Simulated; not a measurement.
## Run report: Li, single-point calculation

The run: single-point calculation of Li (Fm-3m, 2 atoms in the cell). Method and program: DFT PBEsol+D3(BJ), scalar-relativistic, plane waves, PAW, no spin polarisation.

The structure derives from an entry of the Crystallography Open Database. Figures and captions count atoms from 1; the log counts them from 0 in places.

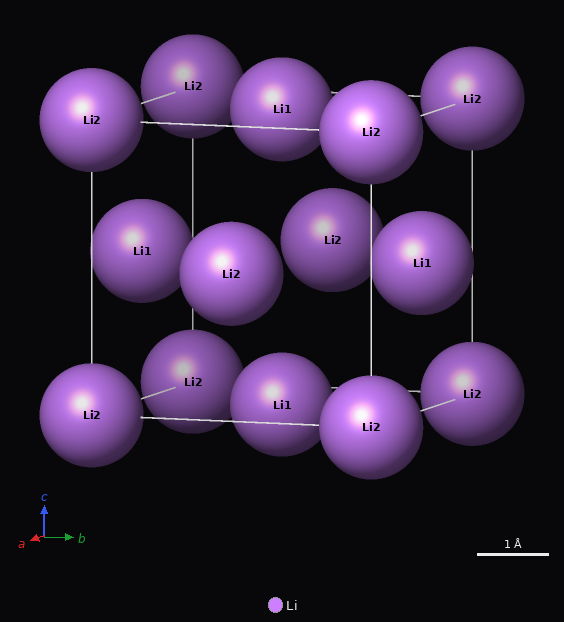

Figure 1. The structure (spheres-only view of the cell 2 times as large as that of the calculation, set on its symmetry axes, seen slightly off an axis; atoms are numbered from 1 in the order of the input).

**Key numbers**

| quantity | value |
| --- | --- |
| outcome | converged |
| space group (tolerance 0.01 Å) | Fm-3m (225) |
| electrons treated | 6 |
| free energy | −406.3204 eV |
| Fermi energy | 1.326 eV |
| gap on the k-point mesh | none (metallic) |
| pressure | −0.02 GPa |
| largest force (length of the vector) | under 0.001 eV/Å |
| hardware | 1 thread of Arm Neoverse N1, 98 GiB of memory available, shared host |
| wall time | 10 s |
| peak memory | 0.37 GiB |

**Input file**
```yaml
crystal:
  lattice:
    - [0.0, -2.0954789853, -2.0954789853]
    - [0.0, 2.0954789853, -2.0954789853]
    - [4.1909579706, 0.0, 0.0]
  atoms:
    - { symbol: Li, position: [0.5, 0.5, 0.5] }
    - { symbol: Li, position: [0.0, 0.0, 0.0] }
basis:
  ecutwfc: 520.0
kpoints:
  mp_grid: { grid: [16, 16, 10] }
hamiltonian:
  xc: pbesol
  pseudopotentials: { kind: paw }
  dispersion: d3bj
scf:
  occupations: { method: gaussian, width: 0.15 }
output:
  forces: true
  stress: true
  eigenvalues: true
  write_density: true
  write_potential: true
  elf: true
  volumetric_format: npy
```

Launched with:
```bash
dft run input.yaml --threads 1 --pin off --max-ram 2048MiB --backend cpu --events-out ev --progress --plain --runs-dir out
```

**What the program printed**
```
Engine: dft, aarch64-unknown-linux-gnu
Pseudopotentials: kind: paw
Pseudopotential: Li, paw, valence charge 3, recommended cutoff 420 eV (normal), Li.paw
Functional definition: PBEsol
  exchange = pbesol_x
  correlation = pbesol_c
Crystal: 2 atoms, lattice volume = 36.805 Å³
Basis set: ecut = 520 eV, 999 PW (Γ), exchange–correlation on 48×48×64 points (8 copies of the dense FFT grid, shifted against one another)
Bands: 7, of which v1, the nominal top of the filled ones, is band 3 counted from 1 (2 counted from 0)
Symmetry: 32 space group operations
Space group: Fm-3m (ITA 225), of the structure as read, at distance tolerance 3.3e-5 Å
k-points: 270 of 2560
Non-local potential: Li, projectors of the file, l = 0: 3, l = 1: 2, l = 2: 1
PAW form: soft (Blöchl's): semilocal exchange-correlation on the pseudo side does not see the compensation charge
PAW one-centre angular grid: Li, 110 points (default); XC on 64 Gauss nodes
Initial density: superposition of atomic densities (neutral atoms: chi_scale 0, normalization atom), corrected by the library's trained network
Initial wavefunctions: pseudopotential atomic-orbital guess
Functional: x = pbesol(κ = 0.804, μ = 0.12345679012345678), c = pbesol(β = 0.046)
SCF iter   1: F=—  HF=-406.321554 eV  |F-HF|=—  |Δ(HF+E_count)|=         —  Δρ=1.51e-3  dr2=2.54e-4  ethr=1.77e-3  ⟨swp⟩=4.0  Hψ=13217  notcnv=0
preconditioner: auto → none  [metal: Δε(μ)=0.020 eV  Ē_g=6.757 eV  σ=0.150 eV  W_gap=0.07  n_scr=2 (ndim 8)  ℏωp=8.7 eV  f_vac=0.000  D(μ)=0.93/eV (n_scr^D=6)  sad-step TF]
SCF iter   2: F=—  HF=-406.320555 eV  |F-HF|=—  |Δ(HF+E_count)|=   1.00e-3  Δρ=6.75e-4  dr2=5.69e-5  ethr=4.24e-6  ⟨swp⟩=2.1  Hψ=4745  notcnv=0
SCF iter   3: F=—  HF=-406.320377 eV  |F-HF|=—  |Δ(HF+E_count)|=   1.78e-4  Δρ=4.60e-5  dr2=5.40e-7  ethr=9.48e-7  ⟨swp⟩=2.0  Hψ=2672  notcnv=0
iter 4 did not close the SCF: its close was put off for the readings that it lacked (scf_convergence_deferred on its scf_iter line)
SCF iter   4: F=-406.320380 eV  HF=-406.320380 eV  |F-HF|=6.58e-10  |Δ(HF+E_count)|=   2.86e-6  Δρ=2.26e-6  dr2=1.12e-9  ethr=9.01e-9  ⟨swp⟩=2.5  Hψ=2554  notcnv=0
iter 5 did not close the SCF: its close was put off for the readings that it lacked (scf_convergence_deferred on its scf_iter line)
SCF iter   5: F=-406.320380 eV  HF=-406.320380 eV  |F-HF|=5.68e-14  |Δ(HF+E_count)|=  3.07e-10  Δρ=8.44e-8  dr2=2.52e-12  ethr=1.87e-11  ⟨swp⟩=2.3  Hψ=2624  notcnv=0
SCF iter   6: F=-406.320380 eV  HF=-406.320380 eV  |F-HF|=5.68e-14  |Δ(HF+E_count)|=  3.98e-13  Δρ=3.38e-9  dr2=3.18e-15  ethr=1.00e-12  ⟨swp⟩=3.3  Hψ=6705  notcnv=0
SCF 1 converged in 6 iterations: F = -406.320380 eV  dr2 = 3.18e-15
  greatest PAW one-centre occupation: 0.999 electrons in one spin orbital (limit 2), on the Li atom at site 1 (counted from 0), in its partial waves of l = 0
SCF converged after 6 iterations
Free energy (F): -406.320380 eV
Harris-Foulkes:  -406.320380 eV  (|F-HF|=5.68e-14)
Internal energy: -406.309967 eV  (E = F + TS)
E sigma→0 (E₀):  -406.315173 eV
Entropy (-TS):   -0.010412 eV (-5.206 meV/atom)
Fermi energy:    1.325688 eV
--- Per-component energies (eV) ---
  E_band       = -177.817795
  E_kinetic    = 43.038942
  E_local      = -257.981411  (includes V_loc(G=0)·N_el)
  E_nonlocal   = -66.296423
  E_hartree    = 76.343886
  E_xc         = -20.102876
  E_vxc        = -26.039407  (∫ρ·V_xc dr)
  E_paw        = -39.204679  (= ΣΔE_a)
  E_vpaw       = -23.227044  (= ΣTr[D̂ρ^β])
  E_aug_tail   = -0.000225  (compensation charges beyond the density's cutoff)
  E_ewald      = -141.777489
  E_disp       = -0.329692  (pairwise vdW)
  E_smearing   = -0.010412  (= −TS)
  E_closure    = -0.000000  (closes the sum)
  Σ components = -406.320380   (vs F -406.320380, Δ=0.00e0)
--- Forces (eV/Å), atoms counted from 1 ---
  atom   1  Li     0.00000000     0.00000000     0.00000000
  atom   2  Li     0.00000000     0.00000000    -0.00000000
  max |Σ_I F_I| component: 3.64e-31 eV/Å
--- Stress (GPa, compression-positive) ---
       -0.012172      -0.000000       0.000000
       -0.000000      -0.017805      -0.000000
        0.000000       0.000000      -0.017805
  P = ⅓ Tr σ = -0.0159 GPa (-0.159 kbar)
--- Band table (eV; the first three rows and the last of 270) ---
  k-point 0: bands = ["-44.4364", "-44.3998", "-2.3445", "2.9442", "6.4040", "10.3549", "10.3549"]
  k-point 1: bands = ["-44.4355", "-44.4007", "-2.2829", "2.4986", "7.0160", "10.4360", "10.4360"]
  k-point 2: bands = ["-44.4329", "-44.4033", "-2.0979", "1.6235", "8.3886", "10.6790", "10.6790"]
  k-point 269: bands = ["-44.3997", "-44.3997", "5.0435", "5.0435", "5.0435", "5.0435", "5.9746"]
```

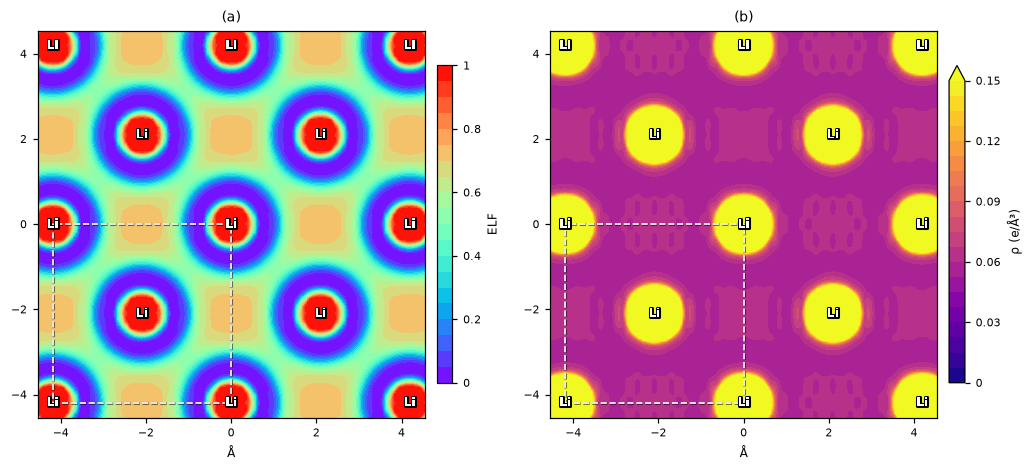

Figure 2. (a) ELF; (b) valence charge density (pseudo) on the (001) plane of the conventional cell. Away from the nuclei the density in this plane falls to 0.05 e/Å³ at its lowest.  The strong features right at Li lie inside the PAW spheres (semicore, d or f shells) and say nothing about bonding. The fields are those of the smooth PAW valence density.

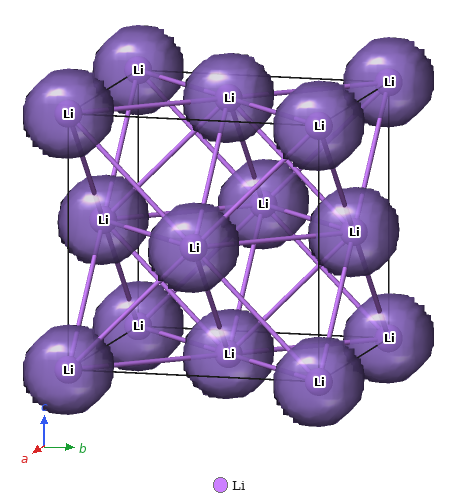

Figure 3. Isosurface of the valence electron density at 0.1 e/Å³ (purple), seen slightly off an axis. Sticks mark near contacts. The outline is the cell set on symmetry axes. At this value the density breaks into separate islands; it holds about 65 % of the electrons treated as valence (semicore included). It is pinched off along the Li–Li (2.96 Å) contacts. On the grid the lowest density along these lines, outside the cores, is 0.05 e/Å³ (Li–Li, 2.96 Å).

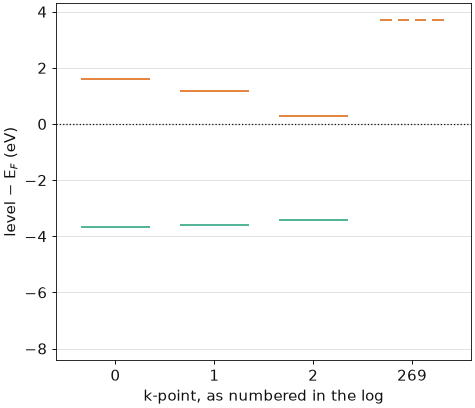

Figure 4. Kohn–Sham levels near the Fermi level (dotted) at the few k-points that the log prints; levels within 0.02 eV of each other stand side by side. The system is metallic on the full mesh.
